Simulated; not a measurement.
# C₃H₅N: one molecule under many settings, part 2 of 2

Gaussian basis; the settings change from run to run. Earlier steps stand in the parts before.

### 7 PBEsol/cc-pVTZ-DK

Options: density fitting with cc-pVTZ-jkfit, D3(BJ) dispersion.

File in.yaml:

```yaml
crystal:
  periodic: [false, false, false]
  atoms:
    - {symbol: C, position_ang: [0.188459, 1.021799, -0.767777]}
    - {symbol: C, position_ang: [0.071321, -0.188991, 0.034288]}
    - {symbol: C, position_ang: [0.402689, -1.302513, 0.551775]}
    - {symbol: N, position_ang: [-1.046912, -0.920126, 0.712899]}
    - {symbol: H, position_ang: [-0.568091, 1.009647, -1.558653]}
    - {symbol: H, position_ang: [0.002651, 1.910481, -0.156970]}
    - {symbol: H, position_ang: [1.178643, 1.103254, -1.217583]}
    - {symbol: H, position_ang: [1.022256, -2.159719, 0.735535]}
    - {symbol: H, position_ang: [-1.162416, -0.520131, 1.649485]}
basis:
  gaussian: {orbitals: cc-pVTZ-DK, fitting: {mean_field: cc-pVTZ-jkfit}}
hamiltonian: {xc: {name: PBEsol}, dispersion: d3bj}
output: {forces: true}
```

The run is started by

```sh
$ dft run in.yaml --threads 2 --pin off --events-out ev --progress --plain --max-ram 4352MiB
```

Output:

```text
Functional definition: PBEsol
  name "PBEsol"
  cite "Perdew et al., Phys. Rev. Lett. 100, 136406 (2008) doi:10.1103/PhysRevLett.100.136406"
  cite "Perdew, Burke & Ernzerhof, Phys. Rev. Lett. 77, 3865 (1996) doi:10.1103/PhysRevLett.77.3865"
  parent pbesol
  exchange = pbesol_x
  correlation = pbesol_c
466 factors; integrals over basis functions are off by at most 6.8e-1 eV
mean field evaluation 1: about -4646.6174 eV, gradient 6.9e1 eV
mean field evaluation 2: about -4631.8106 eV, gradient 1.0e2 eV
mean field evaluation 4: about -4656.9398 eV, gradient 1.2e1 eV
mean field evaluation 8: about -4657.2654 eV, gradient 7.9e-2 eV
mean field evaluation 16: about -4657.2637 eV, gradient 4.9e-5 eV
mean field -4657.26372858 eV, -171.1512852188 hartree, gradient 4.9e-5 eV, S^2 0.000000; 0 other end points of the search recorded, 0 dependent functions left out
the calculation of the forces begins
reference -4657.26376295 eV, -171.1512864817 hartree; 15, 15 occupied and 175, 175 virtual orbitals, 466 factors
Total energy: -4657.31417428 eV, -171.1531390640 hartree
Relativity: scalar
Atom 0 at     0.188459     1.021799    -0.767777 Å, force     0.029689    -0.333213     0.203411 eV/Å
Atom 1 at     0.071321    -0.188991     0.034288 Å, force    -0.005548     0.845612    -0.419852 eV/Å
Atom 2 at     0.402689    -1.302513     0.551775 Å, force     0.279680    -0.474077     0.243201 eV/Å
Atom 3 at    -1.046912    -0.920126     0.712899 Å, force    -0.487024    -0.291066    -0.337514 eV/Å
Atom 4 at    -0.568091     1.009647    -1.558653 Å, force    -0.237485     0.015085    -0.230588 eV/Å
Atom 5 at     0.002651     1.910481    -0.156970 Å, force    -0.066640     0.266568     0.165386 eV/Å
Atom 6 at     1.178643     1.103254    -1.217583 Å, force     0.285882     0.036317    -0.137175 eV/Å
Atom 7 at     1.022256    -2.159719     0.735535 Å, force     0.218243    -0.284327     0.053340 eV/Å
Atom 8 at    -1.162416    -0.520131     1.649485 Å, force    -0.016798     0.219102     0.459790 eV/Å
Dipole moment:     0.344445     0.272749     0.007276 e Å
```

Wall time 6 s (2 threads of Intel Xeon at 2.50GHz, shared host).

Largest force 0.944 eV/Å, dipole 2.11 D.

### 8 B97M-V/aug-cc-pVTZ

This run has unrestricted orbitals.

in.yaml: that of step 7 with these lines changed.

```diff
@@ -13,4 +13,5 @@
 basis:
-  gaussian: {orbitals: cc-pVTZ-DK, fitting: {mean_field: cc-pVTZ-jkfit}}
-hamiltonian: {xc: {name: PBEsol}, dispersion: d3bj}
+  gaussian: {orbitals: aug-cc-pVTZ}
+magnetization: {spin_polarized: true, initial_magnetization: 0}
+hamiltonian: {xc: {name: B97M-V}}
 output: {forces: true}
```

Same command.

Output:

```text
Functional definition: B97M-V
  name "B97M-V"
  cite "Mardirossian & Head-Gordon, J. Chem. Phys. 142, 074111 (2015) doi:10.1063/1.4907719"
  cite "Becke, J. Chem. Phys. 107, 8554 (1997) doi:10.1063/1.475007"
  cite "Vydrov & Van Voorhis, J. Chem. Phys. 133, 244103 (2010) doi:10.1063/1.3521275"
  # Of w^i u^j: cxij and so on, Table III.
  parameter cx00 = 1.000
  parameter cx01 = 1.308
  parameter cx02 = 1.901
  parameter cx10 = 0.416
  parameter cx11 = 3.070
  parameter css00 = 1.000
  parameter css02 = -1.855
  parameter css10 = -5.668
  parameter css32 = -20.497
  parameter css42 = -20.364
  parameter cos00 = 1.000
  parameter cos01 = 1.573
  parameter cos03 = -6.298
  parameter cos10 = 2.535
  parameter cos32 = -6.427
  parameter b = 6.0
  parameter c = 0.01
  gx(w, u) = cx00 + cx01*u + cx02*u^2 + (cx10 + cx11*u)*w
  gss(w, u) = css00 + css02*u^2 + css10*w + (css32*w^3 + css42*w^4)*u^2
  gos(w, u) = cos00 + cos01*u + cos03*u^3 + cos10*w + cos32*w^3*u^2
  exchange = spin_sum(e_x_unif_s*gx(b97_w, b97_u_x))
  correlation = spin_sum(e_c_pw_mod_same_spin*gss(b97_w, b97_u_same))
      + integral(e_c_pw_mod_opposite_spin*gos(b97_w_opposite, b97_u_opposite)) + vv10(b, c)
1116 factors; their error is unknown
mean field evaluation 1: about -4670.6257 eV, gradient 4.6e1 eV
mean field evaluation 2: about -4654.9481 eV, gradient 7.1e1 eV
mean field evaluation 4: about -4680.4727 eV, gradient 6.8e0 eV
mean field evaluation 8: about -4680.6815 eV, gradient 4.7e-2 eV
mean field evaluation 16: about -4680.6417 eV, gradient 4.1e-5 eV
mean field -4680.64174223 eV, -172.0104113740 hartree, gradient 5.4e-5 eV, S^2 0.000000; 0 other end points of the search recorded, 0 dependent functions left out
the calculation of the forces begins
reference -4680.64183962 eV, -172.0104149530 hartree; 15, 15 occupied and 284, 284 virtual orbitals, 1116 factors
Total energy: -4680.64183962 eV, -172.0104149530 hartree
Atom 0 at     0.188459     1.021799    -0.767777 Å, force    -0.019083    -0.011592     0.026773 eV/Å
Atom 1 at     0.071321    -0.188991     0.034288 Å, force     0.171804     0.038726    -0.090918 eV/Å
Atom 2 at     0.402689    -1.302513     0.551775 Å, force     0.268128    -0.090853    -0.059174 eV/Å
Atom 3 at    -1.046912    -0.920126     0.712899 Å, force    -0.240623     0.025209     0.145522 eV/Å
Atom 4 at    -0.568091     1.009647    -1.558653 Å, force     0.144421     0.027462     0.145621 eV/Å
Atom 5 at     0.002651     1.910481    -0.156970 Å, force     0.031997    -0.159073    -0.139578 eV/Å
Atom 6 at     1.178643     1.103254    -1.217583 Å, force    -0.205651    -0.007983     0.090330 eV/Å
Atom 7 at     1.022256    -2.159719     0.735535 Å, force    -0.165010     0.203326    -0.029576 eV/Å
Atom 8 at    -1.162416    -0.520131     1.649485 Å, force     0.014018    -0.025223    -0.089000 eV/Å
Dipole moment:     0.358045     0.272630    -0.002749 e Å
```

It took 53 s on 2 threads of Intel Xeon at 2.50GHz, shared host; peak memory 0.61 GiB.

Largest force 0.289 eV/Å, dipole 2.16 D, ⟨S²⟩ 0.000.

### 9 r2SCAN0/def2-TZVPP

Set apart from the defaults: density fitting with cc-pVTZ-jkfit, high accuracy, the search for lower states set to light.

in.yaml: that of step 8 with these lines changed.

```diff
@@ -13,5 +13,5 @@
 basis:
-  gaussian: {orbitals: aug-cc-pVTZ}
-magnetization: {spin_polarized: true, initial_magnetization: 0}
-hamiltonian: {xc: {name: B97M-V}}
-output: {forces: true}
+  gaussian: {orbitals: def2-TZVPP, fitting: {mean_field: cc-pVTZ-jkfit}}
+hamiltonian: {xc: {name: r2SCAN0}}
+accuracy: high
+scf: {lower_state_search: light}
```

The command is unchanged.

Output:

```text
Functional definition: r2SCAN0
  name "r2SCAN0"
  cite "Bursch, Neugebauer, Ehlert & Grimme, J. Chem. Phys. 156, 134105 (2022) doi:10.1063/5.0086040"
  cite "Furness, Kaplan, Ning, Perdew & Sun, J. Phys. Chem. Lett. 11, 8208 (2020) doi:10.1021/acs.jpclett.0c02405"
  cite "Furness, Kaplan, Ning, Perdew & Sun, J. Phys. Chem. Lett. 11, 9248 (2020) doi:10.1021/acs.jpclett.0c03077"
  parent r2scan
  parameter a = 0.25
  parameter k0 = 0.174
  parameter k1 = 0.065
  parameter a1 = 4.9479
  exchange = (1 - a)*r2scan_x(k0 = k0, k1 = k1, a1 = a1) + a*exact_x
  correlation = r2scan_c
466 factors; integrals over basis functions are off by at most 6.8e-1 eV
mean field evaluation 1: about -4671.0099 eV, gradient 5.4e1 eV
mean field evaluation 2: about -4670.1689 eV, gradient 5.7e1 eV
mean field evaluation 4: about -4677.3904 eV, gradient 3.0e0 eV
mean field evaluation 8: about -4677.4134 eV, gradient 1.3e-1 eV
mean field evaluation 16: about -4677.4134 eV, gradient 3.0e-6 eV
mean field -4677.41343603 eV, -171.8917733093 hartree, gradient 6.1e-8 eV, S^2 0.000000; 0 other end points of the search recorded, 0 dependent functions left out
reference -4677.41343670 eV, -171.8917733342 hartree; 15, 15 occupied and 179, 179 virtual orbitals, 466 factors
Total energy: -4677.41343670 eV, -171.8917733342 hartree
```

It took 16 s on 2 threads of Intel Xeon at 2.50GHz, shared host.

### 10 B97M-V/x2c-TZVPPall

This run has charge -1, multiplicity 2, a grid of angular degree 23, the search for lower states set to light.

in.yaml: that of step 9 with these lines changed.

```diff
@@ -13,5 +13,6 @@
 basis:
-  gaussian: {orbitals: def2-TZVPP, fitting: {mean_field: cc-pVTZ-jkfit}}
-hamiltonian: {xc: {name: r2SCAN0}}
-accuracy: high
+  gaussian: {orbitals: x2c-TZVPPall, final_grid: {core_spheres: 8, valence_spheres: 7, degree: 23}}
+total_charge: -1
+magnetization: {spin_polarized: true, initial_magnetization: 1}
+hamiltonian: {xc: {name: B97M-V}}
 scf: {lower_state_search: light}
```

Launched as before.

Output:

```text
Functional definition: B97M-V
  name "B97M-V"
  cite "Mardirossian & Head-Gordon, J. Chem. Phys. 142, 074111 (2015) doi:10.1063/1.4907719"
  cite "Becke, J. Chem. Phys. 107, 8554 (1997) doi:10.1063/1.475007"
  cite "Vydrov & Van Voorhis, J. Chem. Phys. 133, 244103 (2010) doi:10.1063/1.3521275"
  # Of w^i u^j: cxij and so on, Table III.
  parameter cx00 = 1.000
  parameter cx01 = 1.308
  parameter cx02 = 1.901
  parameter cx10 = 0.416
  parameter cx11 = 3.070
  parameter css00 = 1.000
  parameter css02 = -1.855
  parameter css10 = -5.668
  parameter css32 = -20.497
  parameter css42 = -20.364
  parameter cos00 = 1.000
  parameter cos01 = 1.573
  parameter cos03 = -6.298
  parameter cos10 = 2.535
  parameter cos32 = -6.427
  parameter b = 6.0
  parameter c = 0.01
  gx(w, u) = cx00 + cx01*u + cx02*u^2 + (cx10 + cx11*u)*w
  gss(w, u) = css00 + css02*u^2 + css10*w + (css32*w^3 + css42*w^4)*u^2
  gos(w, u) = cos00 + cos01*u + cos03*u^3 + cos10*w + cos32*w^3*u^2
  exchange = spin_sum(e_x_unif_s*gx(b97_w, b97_u_x))
  correlation = spin_sum(e_c_pw_mod_same_spin*gss(b97_w, b97_u_same))
      + integral(e_c_pw_mod_opposite_spin*gos(b97_w_opposite, b97_u_opposite)) + vv10(b, c)
990 factors; their error is unknown
mean field evaluation 1: about -4674.8721 eV, gradient 3.2e1 eV
mean field evaluation 2: about -4661.9545 eV, gradient 5.7e1 eV
mean field evaluation 4: about -4679.0900 eV, gradient 1.3e1 eV
mean field evaluation 8: about -4680.3254 eV, gradient 3.1e0 eV
mean field evaluation 16: about -4680.3875 eV, gradient 4.2e-1 eV
mean field evaluation 32: about -4680.3828 eV, gradient 6.7e-2 eV
mean field -4680.38798801 eV, -172.0010860786 hartree, gradient 1.7e-5 eV, S^2 0.752742; 6 other end points of the search recorded, 0 dependent functions left out
reference -4680.38806082 eV, -172.0010887540 hartree; 16, 15 occupied and 178, 179 virtual orbitals, 990 factors
Total energy: -4680.38806082 eV, -172.0010887540 hartree
Relativity: scalar
```

It took 51 s on 2 threads of Intel Xeon at 2.50GHz, shared host; peak memory 0.48 GiB.

⟨S²⟩ 0.753.

### 11 The runs in one table

```csv
level,charge,multiplicity,geometry,functions,energy (eV),time
rPW86-PBE/STO-3G,1,2,shaken,25,-4616.252,8.1 s
SPW92/pcseg-2,0,1,shaken,190,-4636.293,3.1 s
r2SCAN0/def2-mTZVP,0,1,relaxed,91,-4676.863,4.4 s
B3LYP/def2-mTZVPP,0,1,scaled,106,-4680.183,6 s
r2SCAN50/def2-TZVPP,0,1,relaxed,194,-4676.884,13 s
PBEsol/cc-pVTZ-DK,0,1,relaxed,190,-4657.314,6 s
B97M-V/aug-cc-pVTZ,0,1,relaxed,299,-4680.642,53 s
r2SCAN0/def2-TZVPP,0,1,relaxed,194,-4677.413,16 s
B97M-V/x2c-TZVPPall,-1,2,relaxed,194,-4680.388,51 s
```

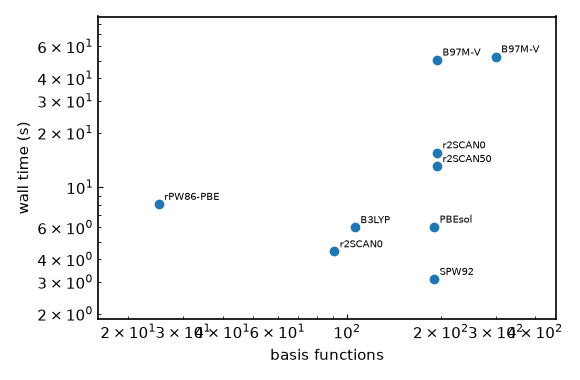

Wall time against the number of basis functions (shared host).

### 12 What came out

The summary covers parts 1 to 2.

| quantity | value |
| --- | --- |
| runs | 9 |
| quickest | SPW92/pcseg-2, 3.1 s |
| slowest | B97M-V/aug-cc-pVTZ, 53 s |
| spread of total energies, same state and geometry | 23.3 eV |
| dipole, same state and geometry | 2.11 to 2.27 D |

**Reading.** B97M-V/aug-cc-pVTZ took 17 times as long as SPW92/pcseg-2. The jobs differ in tasks and options as well as level. The totals spread over 23 eV; they can't be compared across methods or bases. At the PBE0-D4/def2-TZVP geometry and in the same state, runs without warnings or point charges leave forces up to 0.99 eV/Å (r2SCAN50/def2-TZVPP). At that geometry and state the dipole changes by 7 % between the lowest and highest value.
